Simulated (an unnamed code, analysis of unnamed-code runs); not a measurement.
## The vacancy V_F in K2TiF6 (P-3m1) at charge 0

How does the lattice of K2TiF6 (P-3m1) respond to V_F at charge 0, and which states lie at the filling edge? The model is a cell of 54 host atoms with 1 F taken out.

Method: plane-wave PAW DFT, r2SCAN; relaxation and single points of a defect supercell, in the unnamed code.

## 1. Starting point

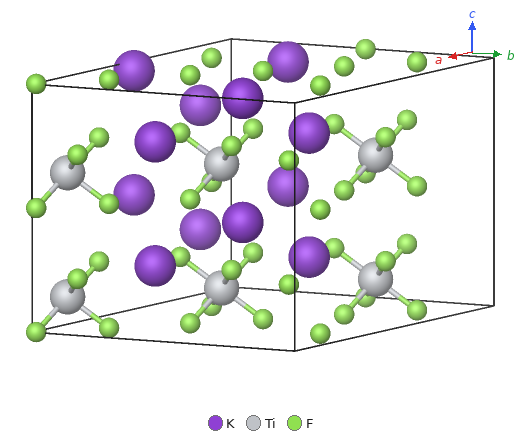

The starting structure, seen from a free direction (potassium purple, titanium light grey, fluorine green). Bonds to atoms that aren't drawn are left out. Some periodic images of atoms are drawn too.

The cell holds 53 atoms: 12 K, 6 Ti and 35 F. Its edges and angles: a = 9.876 Å, b = 9.876 Å, c = 9.207 Å, α = 90.0°, β = 90.0°, γ = 120.0°. It derives from K2TiF6 (space group P-3m1). Nearest the centre at fractional (0.667, 0.491, 0.387): Ti35 at 1.87 Å, F47 at 2.60 Å, F49 at 2.60 Å, F12 at 2.70 Å, F16 at 2.70 Å, K6 at 2.79 Å, K1 at 2.87 Å, K2 at 2.87 Å.

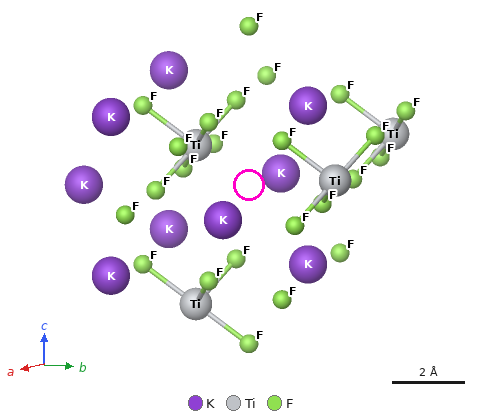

The atoms within 5 Å of the centre. A ring marks the centre wherever it is empty.

Known beforehand: the electronic dielectric constant, (2.35, 2.35, 2.30), and the static one, (9.48, 9.48, 10.72), from a response run on this crystal (DFPT, PBEsol) at that run's own cell.

The cell's shortest repeat is 9.2 Å.

The run is spin-polarised, with the moment locked to 1 μB.

## 2. Relaxing the atoms, r2SCAN

Each atom starts 0.05 Å or so off its site in a random direction: a symmetric start keeps its symmetry, and would miss off-centre moves and Jahn–Teller distortions. Forces are taken at the zone centre alone. The electron count is odd, so at least one spin is unpaired; this run locks the moment at 1 μB.

File q0_M1.relax_smeared/input.yaml:

```yaml
crystal:
  lattice:
    - [8.55307385, 4.93811949, 0.0]
    - [-8.55307385, 4.93811949, 0.0]
    - [0.0, 0.0, 9.20712616]
  atoms:
    - { symbol: K, position: [0.0, 0.66666667, 0.35015226] }
    - { symbol: K, position: [0.33333333, 0.33333333, 0.35015226] }
    - { symbol: K, position: [0.66666667, 0.0, 0.35015226] }
    - { symbol: K, position: [0.0, 0.33333333, 0.14984774] }
    - { symbol: K, position: [0.33333333, 0.0, 0.14984774] }
    - { symbol: K, position: [0.66666667, 0.66666667, 0.14984774] }
    - { symbol: Ti, position: [0.0, 0.0, 0.0] }
    - { symbol: Ti, position: [0.33333333, 0.66666667, 0.0] }
    - { symbol: Ti, position: [0.66666667, 0.33333333, 0.0] }
    - { symbol: F, position: [0.15764019, 0.0, 0.38670694] }
    - { symbol: F, position: [0.49097353, 0.66666667, 0.38670694] }
    - { symbol: F, position: [0.82430686, 0.33333333, 0.38670694] }
    - { symbol: F, position: [0.0, 0.15764019, 0.38670694] }
    - { symbol: F, position: [0.33333333, 0.82430686, 0.38670694] }
    - { symbol: F, position: [0.17569314, 0.50902647, 0.38670694] }
    - { symbol: F, position: [0.50902647, 0.17569314, 0.38670694] }
    - { symbol: F, position: [0.84235981, 0.84235981, 0.38670694] }
    - { symbol: F, position: [0.15764019, 0.15764019, 0.11329306] }
    - { symbol: F, position: [0.49097353, 0.82430686, 0.11329306] }
    - { symbol: F, position: [0.82430686, 0.49097353, 0.11329306] }
    - { symbol: F, position: [0.17569314, 0.66666667, 0.11329306] }
    - { symbol: F, position: [0.50902647, 0.33333333, 0.11329306] }
    - { symbol: F, position: [0.84235981, 0.0, 0.11329306] }
    - { symbol: F, position: [0.0, 0.84235981, 0.11329306] }
    - { symbol: F, position: [0.33333333, 0.50902647, 0.11329306] }
    - { symbol: F, position: [0.66666667, 0.17569314, 0.11329306] }
    - { symbol: K, position: [0.0, 0.66666667, 0.85015226] }
    - { symbol: K, position: [0.33333333, 0.33333333, 0.85015226] }
    - { symbol: K, position: [0.66666667, 0.0, 0.85015226] }
    - { symbol: K, position: [0.0, 0.33333333, 0.64984774] }
    - { symbol: K, position: [0.33333333, 0.0, 0.64984774] }
    - { symbol: K, position: [0.66666667, 0.66666667, 0.64984774] }
    - { symbol: Ti, position: [0.0, 0.0, 0.5] }
    - { symbol: Ti, position: [0.33333333, 0.66666667, 0.5] }
    - { symbol: Ti, position: [0.66666667, 0.33333333, 0.5] }
    - { symbol: F, position: [0.15764019, 0.0, 0.88670694] }
    - { symbol: F, position: [0.49097353, 0.66666667, 0.88670694] }
    - { symbol: F, position: [0.82430686, 0.33333333, 0.88670694] }
    - { symbol: F, position: [0.0, 0.15764019, 0.88670694] }
    - { symbol: F, position: [0.33333333, 0.82430686, 0.88670694] }
    - { symbol: F, position: [0.66666667, 0.49097353, 0.88670694] }
    - { symbol: F, position: [0.17569314, 0.50902647, 0.88670694] }
    - { symbol: F, position: [0.50902647, 0.17569314, 0.88670694] }
    - { symbol: F, position: [0.84235981, 0.84235981, 0.88670694] }
    - { symbol: F, position: [0.15764019, 0.15764019, 0.61329306] }
    - { symbol: F, position: [0.49097353, 0.82430686, 0.61329306] }
    - { symbol: F, position: [0.82430686, 0.49097353, 0.61329306] }
    - { symbol: F, position: [0.17569314, 0.66666667, 0.61329306] }
    - { symbol: F, position: [0.50902647, 0.33333333, 0.61329306] }
    - { symbol: F, position: [0.84235981, 0.0, 0.61329306] }
    - { symbol: F, position: [0.0, 0.84235981, 0.61329306] }
    - { symbol: F, position: [0.33333333, 0.50902647, 0.61329306] }
    - { symbol: F, position: [0.66666667, 0.17569314, 0.61329306] }
  host:
    repeats: [1, 1, 2]
    atoms:
      - { symbol: K, position: [0.0, 0.66666667, 0.70030452] }
      - { symbol: K, position: [0.33333333, 0.33333333, 0.70030452] }
      # ... 25 more atoms of the perfect host
basis:
  ecutwfc: 500
  xc_grid: 2
hamiltonian:
  xc: r2scan
  pseudopotentials: { kind: paw, paw: { folder: soft_1 } }
kpoints:
  mp_grid: { grid: [1, 1, 1] }
magnetization:
  spin_polarized: true
  initial_magnetization: 1
  spin_locking: { lock_magnetization: hard }
scf:
  occupations: { method: fermi_dirac, width: 0.01 }
  max_iter: 60
output:
  forces: true
  charged_corrections:
    epsilon: [2.35, 2.35, 2.3]
    static_epsilon: [9.48, 9.48, 10.72]
    defect_position: [0.666667, 0.490974, 0.386707]
relax:
  f_tol: 0.01
  max_steps: 80
  random_displacement: { amplitude: 0.05, seed: 7630 }
checkpoint:
  write: "../q0_M1.relax_smeared.run"
  compress: false
  write_wavefunctions: true
  write_every: 100000
```

Command:

```bash
> dft run input.yaml --threads 4 --pin off --max-ram 11304MiB --backend cpu --events-out ev --progress --plain --runs-dir out
```

Numbers of over 12 decimals in the logs are rounded to 6 here.

The program printed:

```text
[... repeated set-up lines and file paths are left out, and long positions are rounded to six places ...]
Warning: This run holds its total moment fixed (magnetization.spin_locking.lock_magnetization: hard) and mixes its density by anderson or broyden (scf.mixing.algorithm, typed or taken by auto). [...]
Engine: dft, aarch64-unknown-linux-gnu
Pseudopotentials: kind: paw
Pseudopotential: K, paw, valence charge 9, recommended cutoff 500 eV (meta_gga), soft_1/K.paw
Pseudopotential: Ti, paw, valence charge 12, recommended cutoff 500 eV (meta_gga), soft_1/Ti.paw
Pseudopotential: F, paw, valence charge 7, recommended cutoff 500 eV (meta_gga), soft_1/F.paw
Functional definition: r2SCAN
  parameter k0 = 0.174
  parameter k1 = 0.065
  parameter a1 = 4.9479
  exchange = r2scan_x(k0 = k0, k1 = k1, a1 = a1)
  correlation = r2scan_c
Crystal: 53 atoms, lattice volume = 777.746 Å³
Basis set: ecut = 500 eV, 19761 PW (Γ), exchange–correlation on 150×150×144 points (8 copies of the dense FFT grid, shifted against one another)
Bands: 266, of which v1, the nominal top of the filled ones, is band 213 counted from 1 (212 counted from 0)
Symmetry: 1 space group operations
k-points: 1
Non-local potential: K, projectors of the file, l = 0: 3, l = 1: 2, l = 2: 2
Non-local potential: Ti, projectors of the file, l = 0: 3, l = 1: 2, l = 2: 3, l = 3: 1
Non-local potential: F, projectors of the file, l = 0: 2, l = 1: 2, l = 2: 1
PAW form: soft (Blöchl's): semilocal exchange-correlation on the pseudo side does not see the compensation charge
PAW frozen core: K, regenerated for the run's functional (the file was generated under x = pbe(κ = 0.804, μ = 0.219515), c = pbe(β = 0.066725))
PAW frozen core: Ti, regenerated for the run's functional (the file was generated under x = pbe(κ = 0.804, μ = 0.219515), c = pbe(β = 0.066725))
PAW frozen core: F, regenerated for the run's functional (the file was generated under x = pbe(κ = 0.804, μ = 0.219515), c = pbe(β = 0.066725))
PAW one-centre angular grid: K, 302 points (default); XC on 160 Gauss nodes
PAW one-centre angular grid: Ti, 590 points (default); XC on 160 Gauss nodes
PAW one-centre angular grid: F, 302 points (default); XC on 160 Gauss nodes
Initial density: superposition of atomic densities (chi_scale 0.1, normalization cell, long waves kept (reshape's long-wave potential 0.26 eV rms))
Starting moments: Σ|m| = 1 μB on 53 of 53 sites
Initial wavefunctions: pseudopotential atomic-orbital guess
Functional: x = r2scan, c = r2scan; τ floored in thin density (d = 2e-4 eV/Å³)
SCF iter   1: F=—  HF=-61972.928620 eV  |F-HF|=—  |Δ(HF+E_count)|=         —  Δρ=5.64e-2 (↑5.64e-2 ↓5.47e-2)  dr2=9.34e1  dr2_τ=4.94e-1  dr2_m=1.12e-1  M=1.000 μB ∫|m|=1.053 μB  β_m=1.00  ethr=3.10e-3  ⟨swp⟩=6.0  Hψ=1988  notcnv=0  defer=44
preconditioner: auto → Resta (q_TF=auto, 2.467 Å⁻¹)  ε∞=4.9  [insulator: Δε(μ)=0.246 eV  Ē_g=11.287 eV  σ=0.010 eV  W_gap=1.00  n_scr=198 (ndim 8)  ℏωp=22.4 eV  f_vac=0.006  D(μ)=0.00/eV (n_scr^D=0)  ε∞_Penn≈4.9]
spin=Collinear: Resta preconditioning applied to the charge; magnetization (m = ρ↑ − ρ↓) channel mixes plain (no charge-response kernel on spin).
SCF iter   2: F=—  HF=-61948.819834 eV  |F-HF|=—  |Δ(HF+E_count)|=    2.41e1  Δρ=2.53e-2 (↑2.53e-2 ↓2.49e-2)  dr2=2.84e1  dr2_τ=2.88e-1  dr2_m=6.61e-3  M=1.000 μB ∫|m|=1.088 μB  β_m=1.00  ethr=3.10e-3  ⟨swp⟩=3.0  Hψ=1051  notcnv=0  defer=97  κ⁻¹=1.0e0(r=1)
SCF iter   3: F=—  HF=-61950.606267 eV  |F-HF|=—  |Δ(HF+E_count)|=    1.79e0  Δρ=1.26e-2 (↑1.25e-2 ↓1.26e-2)  dr2=7.96e0  dr2_τ=5.68e-2  dr2_m=2.74e-3  M=1.000 μB ∫|m|=1.080 μB  β_m=1.00  ethr=3.10e-3  ⟨swp⟩=3.0  Hψ=967  notcnv=0  defer=97  κ⁻¹=3.3e-2(r=2)
SCF iter   4: F=—  HF=-61958.657838 eV  |F-HF|=—  |Δ(HF+E_count)|=    8.05e0  Δρ=7.07e-3 (↑7.07e-3 ↓6.98e-3)  dr2=2.76e0  dr2_τ=1.40e-2  dr2_m=3.80e-3  M=1.000 μB ∫|m|=1.048 μB  β_m=1.00  ethr=1.87e-3  ⟨swp⟩=3.5  Hψ=968  notcnv=0  defer=70  κ⁻¹=1.4e-2(r=3)
SCF iter   5: F=—  HF=-61960.148896 eV  |F-HF|=—  |Δ(HF+E_count)|=    1.49e0  Δρ=4.84e-3 (↑4.84e-3 ↓4.44e-3)  dr2=6.81e-1  dr2_τ=1.02e-2  dr2_m=7.28e-3  M=1.000 μB ∫|m|=1.050 μB  β_m=1.00  ethr=6.49e-4  ⟨swp⟩=3.0  Hψ=982  notcnv=0  defer=70  κ⁻¹=2.5e-3(r=4)
SCF iter   6: F=—  HF=-61960.122923 eV  |F-HF|=—  |Δ(HF+E_count)|=   2.60e-2  Δρ=3.76e-3 (↑3.76e-3 ↓2.62e-3)  dr2=3.85e-1  dr2_τ=3.84e-3  dr2_m=7.44e-3  M=1.000 μB ∫|m|=1.065 μB  β_m=1.00  ethr=1.60e-4  ⟨swp⟩=3.0  Hψ=989  notcnv=0  defer=70  κ⁻¹=5.0e-4(r=5)
SCF iter   7: F=—  HF=-61960.436199 eV  |F-HF|=—  |Δ(HF+E_count)|=         —  Δρ=6.68e-3 (↑6.68e-3 ↓2.46e-3)  dr2=5.46e-1  dr2_τ=6.86e-3  dr2_m=6.34e-2  M=1.000 μB ∫|m|=1.090 μB  β_m=1.00  ethr=9.06e-5  ⟨swp⟩=2.5  Hψ=1068  notcnv=0  defer=70  κ⁻¹=5.0e-4(r=5)
SCF iter   8: F=—  HF=-61960.191147 eV  |F-HF|=—  |Δ(HF+E_count)|=   2.45e-1  Δρ=1.88e-3 (↑1.88e-3 ↓1.43e-3)  dr2=1.31e-1  dr2_τ=1.07e-3  dr2_m=2.23e-3  M=1.000 μB ∫|m|=1.095 μB  β_m=1.00  ethr=1.18e-5  ⟨swp⟩=4.5  Hψ=1415  notcnv=0  defer=70  κ⁻¹=5.0e-4(r=5)
SCF iter   9: F=—  HF=-61960.204253 eV  |F-HF|=—  |Δ(HF+E_count)|=   1.31e-2  Δρ=1.47e-3 (↑1.47e-3 ↓1.10e-3)  dr2=9.63e-2  dr2_τ=4.99e-4  dr2_m=8.47e-4  M=1.000 μB ∫|m|=1.095 μB  β_m=1.00  ethr=1.18e-5  ⟨swp⟩=3.0  Hψ=991  notcnv=0  defer=70  κ⁻¹=1.5e-4(r=6)
[...]
relax step   7: F+E_penalty+E_count = -61961.38871819 eV  Δ(F+E_penalty+E_count) = -2.079e-5 eV  max|allowed force component| = 2.836e-1 eV/Å  Δτ_max = 0.2000 Å  (18 SCF iters, dr2 threshold 7.47e-6 eV, accepted)
relax step   8: F+E_penalty+E_count = -61961.39712176 eV  Δ(F+E_penalty+E_count) = -8.404e-3 eV  max|allowed force component| = 3.486e-2 eV/Å  Δτ_max = 0.0935 Å  (19 SCF iters, dr2 threshold 8.04e-5 eV, accepted)
relax step   9: F+E_penalty+E_count = -61961.39712232 eV  Δ(F+E_penalty+E_count) = -5.663e-7 eV  max|allowed force component| = 3.486e-2 eV/Å  Δτ_max = 0.0000 Å  (7 SCF iters, accepted)
relax step  10: F+E_penalty+E_count = -61961.39806958 eV  Δ(F+E_penalty+E_count) = -9.473e-4 eV  max|allowed force component| = 1.815e-2 eV/Å  Δτ_max = 0.0284 Å  (20 SCF iters, accepted)
relax step  11: F+E_penalty+E_count = -61961.39828486 eV  Δ(F+E_penalty+E_count) = -2.153e-4 eV  max|allowed force component| = 7.608e-3 eV/Å  Δτ_max = 0.0198 Å  (17 SCF iters, accepted)
[...]
relax step  12: F+E_penalty+E_count = -61961.39833371 eV  Δ(F+E_penalty+E_count) = -4.886e-5 eV  max|allowed force component| = 7.323e-3 eV/Å  Δτ_max = 0.0105 Å  (18 SCF iters, accepted)
NSCF: frozen V_eff on 1 k-points
the band table was solved once a step of the walk had ended and its energy, with any forces and stress, was formed, with the checks that follow a solve (2053 applications of the Hamiltonian). They found nothing against the state; [...]
iter 1 solved again at ethr=1.00e-12 eV; its pass at ethr=3.10e-3 eV (dr2=4.97e-11 eV) is discarded
SCF iter   1: F=—  HF=-61961.398334 eV  |F-HF|=—  |Δ(HF+E_count)|=         —  Δρ=4.63e-8 (↑4.63e-8 ↓3.76e-8)  dr2=2.88e-11  dr2_τ=6.63e-13  dr2_m=8.55e-13  M=1.000 μB ∫|m|=1.112 μB  β_m=1.00  ethr=1.00e-12  ⟨swp⟩=2.0  Hψ=1873  notcnv=0
SCF iter   2: F=-61961.398334 eV  HF=-61961.398334 eV  |F-HF|=8.88e-10  |Δ(HF+E_count)|=  3.64e-11  Δρ=2.57e-7 (↑2.57e-7 ↓3.53e-8)  dr2=1.08e-9  dr2_τ=1.24e-11  dr2_m=9.97e-11  M=1.000 μB ∫|m|=1.112 μB  ethr=1.00e-12  ⟨swp⟩=1.0  Hψ=1072  notcnv=0
SCF 13 converged in 2 iterations: F = -61961.398334 eV  dr2 = 1.08e-9
NSCF: frozen V_eff on 1 k-points
the band table was solved once a step of the walk had ended and its energy, with any forces and stress, was formed, with the checks that follow a solve (1636 applications of the Hamiltonian). They found nothing against the state; [...]
SCF converged after 2 iterations
Stability not checked: this state was not tested for a lower state beside it, because the mixer in use, unlike msr1, does not test its closes by its own steps (another_mixer; see scf.mixing.algorithm and scf.lower_state_search)
Magnetization: 1.0000 μB (213.0000 up, 212.0000 down)
Absolute magnetization: 1.1054 μB (∫|ρ↑−ρ↓|, with the PAW one-centre terms)
Spin contamination: 0.0035 ħ² per cell (⟨S²⟩ above its minimum at these occupations)
Per-site moments (μB) at R_I (Å): [(5.7188862184329236e-5, 1.124899), (-2.1369536752831545e-5, 1.077974), (0.000106713, 1.126082), [... 50 left out ...]
Free energy (F): -61961.398334 eV
Harris-Foulkes:  -61961.398334 eV  (|F-HF|=8.88e-10)
Internal energy: -61961.391181 eV  (E = F + TS)
E sigma→0 (E₀):  -61961.394757 eV
Entropy (-TS):   -0.007153 eV (-0.135 meV/atom)
Fermi energy:    6.518242 (↑ 6.518242, ↓ 3.920383) eV
--- Per-component energies (eV) ---
  E_band       = -4373.592595
  E_kinetic    = 11699.938394
  E_local      = -36587.850847  (includes V_loc(G=0)·N_el)
  E_nonlocal   = 3514.764085
  E_hartree    = 13846.786366
  E_xc         = -4976.049368
  E_vxc        = -7163.189493  (∫ρ·V_xc dr)
  E_paw        = -23001.034927  (= ΣΔE_a)
  E_vpaw       = -4021.904770  (= ΣTr[D̂ρ^β])
  E_aug_tail   = 0.009886  (compensation charges beyond the density's cutoff)
  E_vtau       = 491.067618  (kinetic-family band-sum trace: ∫τ·v_τ [+ j·A + Jᵃ·Aᵃ] dr)
  E_ewald      = -26452.981099
  E_core_change = -4.973671  (= ΣΔE_core)
  E_smearing   = -0.007153  (= −TS)
  E_closure    = 0.000000  (closes the sum)
  Σ components = -61961.398334   (vs F -61961.398334, Δ=0.00e0)
--- Forces (eV/Å), atoms counted from 1 ---
  atom   1  K      0.00045867     0.00009720     0.00048180
  atom   2  K     -0.00052422    -0.00049066    -0.00019345
  [... 3 atoms left out ...]
  atom   6  K     -0.00038876    -0.00034648     0.00021970
  [... 5 atoms left out ...]
  atom  12  F      0.00211194     0.00022434    -0.00073392
  [... 3 atoms left out ...]
  atom  16  F     -0.00019939     0.00159285     0.00068238
  [... 3 atoms left out ...]
  atom  20  F     -0.00083885    -0.00002844     0.00017900
  [... 1 atom left out ...]
  atom  22  F     -0.00049474     0.00030404    -0.00061739
  [... 12 atoms left out ...]
  atom  35  Ti    -0.00726368     0.00033591    -0.00065328
  [... 11 atoms left out ...]
  atom  47  F      0.00016985    -0.00361163    -0.00068189
  [... 1 atom left out ...]
  atom  49  F      0.00403759     0.00144518    -0.00052826
  [... 4 atoms left out ...]
  max |Σ_I F_I| component: 2.81e-3 eV/Å
--- Band table (eV) ---
  k-point 0 ↑: bands = ["-56.1591", "-56.1467", "-56.1410", "-56.1395", [... 258 left out ...] "13.4646", "13.4964", "13.5632", "13.5724"]
  k-point 0 ↓: bands = ["-56.0915", "-56.0908", "-56.0680", "-56.0636", [... 258 left out ...] "13.4697", "13.4990", "13.5706", "13.5769"]
--- Relaxed structure (12 steps of the walk, 12 accepted, 0 SCFs on fresh bases) ---
  F+E_penalty+E_count = -61961.39833371 eV   max|allowed force component| = 7.323e-3 eV/Å
  atoms:
    - { symbol: K, position: [0.010510, 0.668448, 0.353585] }
    - { symbol: K, position: [0.317658, 0.324142, 0.344556] }
    [... 3 atoms left out ...]
    - { symbol: K, position: [0.664229, 0.672921, 0.138905] }
    [... 5 atoms left out ...]
    - { symbol: F, position: [0.820521, 0.330759, 0.372950] }
    [... 3 atoms left out ...]
    - { symbol: F, position: [0.499911, 0.150797, 0.403709] }
    [... 3 atoms left out ...]
    - { symbol: F, position: [0.812410, 0.494466, 0.122784] }
    [... 1 atom left out ...]
    - { symbol: F, position: [0.505360, 0.334828, 0.120813] }
    [... 12 atoms left out ...]
    - { symbol: Ti, position: [0.673288, 0.318609, 0.505862] }
    [... 11 atoms left out ...]
    - { symbol: F, position: [0.838428, 0.500869, 0.600335] }
    [... 1 atom left out ...]
    - { symbol: F, position: [0.548952, 0.408701, 0.526990] }
    [... 4 atoms left out ...]
```

Wall time 9.8 min (4 threads of Arm Neoverse V1, shared host); peak memory 2.1 GiB.

Step by step:

| step | energy less that of the first step (eV) | largest force component (eV/Å) |
| --- | --- | --- |
| 1 | 0.0000 | 1.9454 |
| 2 | -0.7806 | 0.9862 |
| 3 | -1.0067 | 0.5128 |
| 4 | -1.1297 | 0.2512 |
| 5 | -1.1582 | 0.0968 |
| 6 | -1.1603 | 0.2242 |
| 7 | -1.1604 | 0.2836 |
| 8 | -1.1688 | 0.0349 |
| 9 | -1.1688 | 0.0349 |
| 10 | -1.1697 | 0.0181 |
| 11 | -1.1699 | 0.0076 |
| 12 | -1.1700 | 0.0073 |

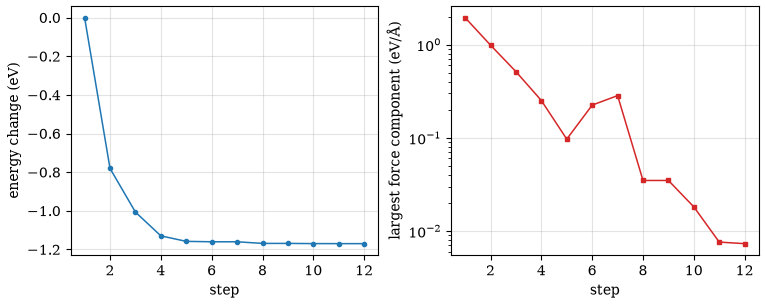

Energy and largest force along the relaxation.

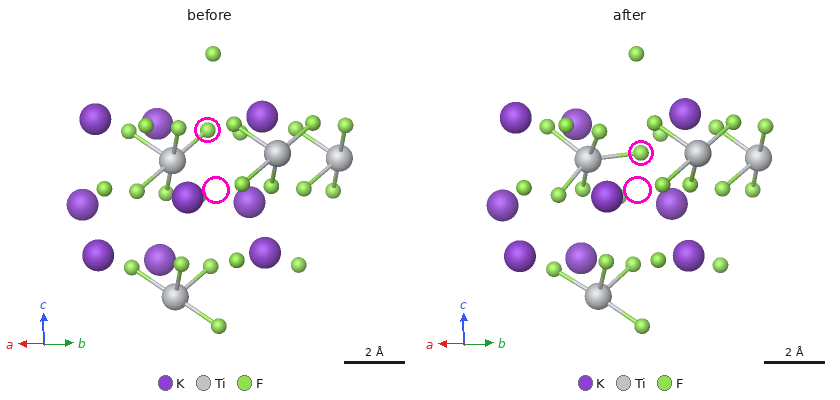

Before and after: the atoms that start within 5 Å of the centre. F49, which moves most, is ringed if it is among them. A ring with no atom in it marks the empty centre.

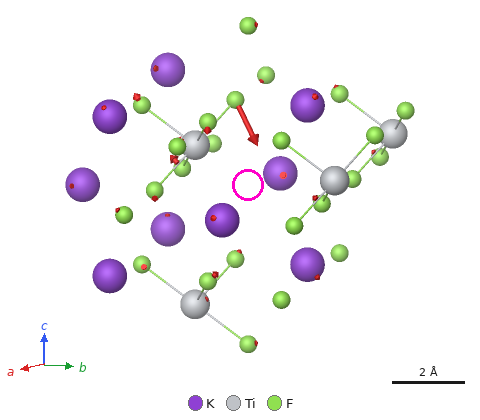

Displacements in the relaxation from the typed sites near the centre, exaggerated, the mean shift taken out; the longest in the cell stands for 1.02 Å. A ring marks the centre wherever it is empty.

The atoms that moved most (Å, from the sites as typed, ahead of the random displacement, the mean shift of all atoms taken out):

| atom | dx | dy | dz | length |
| --- | --- | --- | --- | --- |
| F49 | -0.301 | 0.573 | -0.792 | 1.023 |
| F16 | 0.137 | -0.164 | 0.159 | 0.267 |
| F53 | 0.103 | 0.033 | 0.166 | 0.198 |
| Ti35 | 0.184 | -0.036 | 0.057 | 0.196 |
| F47 | 0.038 | 0.122 | -0.117 | 0.173 |
| F20 | -0.130 | -0.038 | 0.090 | 0.163 |
| F43 | -0.130 | 0.041 | -0.059 | 0.149 |
| K2 | -0.054 | -0.119 | -0.049 | 0.140 |

The largest force component ends at 0.0073 eV/Å, within the tolerance of 0.01 eV/Å. The energy fell by 1.17 eV, counted from the randomly displaced start.

The atoms nearest to the centre after the run:

| atom | distance (Å) |
| --- | --- |
| F49 | 1.654 |
| Ti35 | 2.054 |
| F47 | 2.567 |
| F12 | 2.689 |
| F20 | 2.816 |
| F17 | 2.906 |
| F22 | 2.907 |
| K6 | 2.912 |
| F16 | 2.914 |
| F11 | 2.922 |
| K1 | 2.957 |

[end of part 1 of 2]

[Logs are printed without paths, hosts, clocks, repeated set-up lines and the standing remarks that a program may print on its own settings, such as how far it seeks lower states.]

[Hosts, paths, dates, database ids (printed as entryN), source tags and the programs' standing remarks are cut or masked in the printed files.]

[A defect's name tells the site on which it was built; relaxed atoms can leave that site.]

[For some hosts the program warned that the k-mesh of the response run may be too coarse for force constants and the static dielectric constant; such warnings are not shown here.]
